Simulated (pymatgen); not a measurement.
# Reading strain from powder lines: MgAu₃

MgAu₃ (space group P6₃/mmc, No. 194), a = 5.789 Å and c = 4.776 Å (computed by DFT). Kinematic patterns for Cu Kα₁ radiation (1.5406 Å), computed for this cell and for copies with all axes scaled by −2.0 % and +2.0 %.

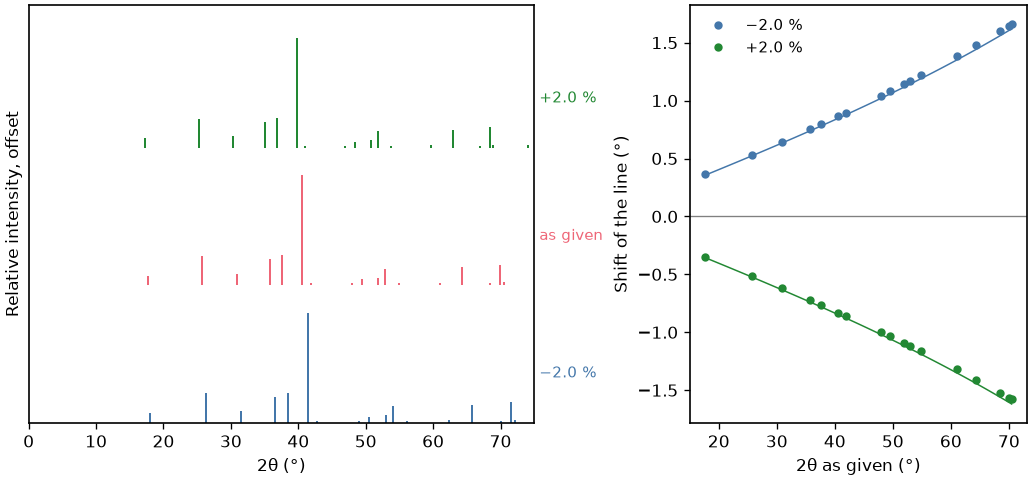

When every axis shrinks by 2.0 %, (100) at 17.68° moves by 0.36° and (311) at 70.48° by 1.66°. Differentiating Bragg's law gives Δ(2θ) = −2 tan θ · Δd/d (the curves on the right), so the same strain shifts lines at high angles most. That's why lattice constants are best taken from them. The structure is taken as given: this run doesn't tell whether it is the form that the compound takes at room conditions.

Wall times of the underlying runs (pymatgen, X-ray powder pattern, MgAu3): 3 runs, 1.4 to 2.5 s each, on 1 thread of Intel Xeon 6975P-C (Granite Rapids), shared host.
